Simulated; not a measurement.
# Sb₂O₅: crystal structure

Sb₂O₅ (space group Cmcm, No. 63), with a = 4.005 Å, b = 10.254 Å and c = 9.789 Å. Cell and atoms were relaxed with PBE.

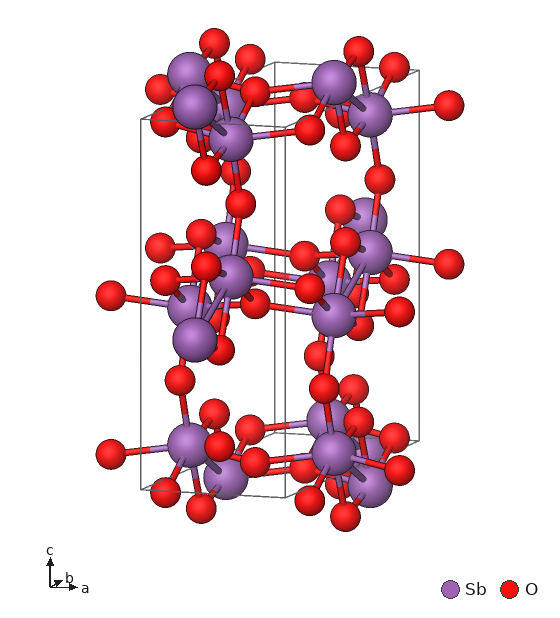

Thin lines mark the conventional cell. Atoms beyond the cell are drawn where they complete the neighbours of those inside.

Around each Sb lie six O and one Sb, six at 1.96–2.10 Å and one at 3.03 Å. The bonds link all atoms into one three-dimensional net.

The conventional cell holds 4 formula units in 402.0 Å³, which makes a density of 5.35 g/cm³. Whether Sb₂O₅ takes this structure at room conditions isn't tested here.

The run (cell relaxation, PBE, Sb2O5, 14 atoms, k-mesh 7×7×3, cutoff 420 eV) took 4.7 min on 1 thread of Arm Neoverse V1, shared host.
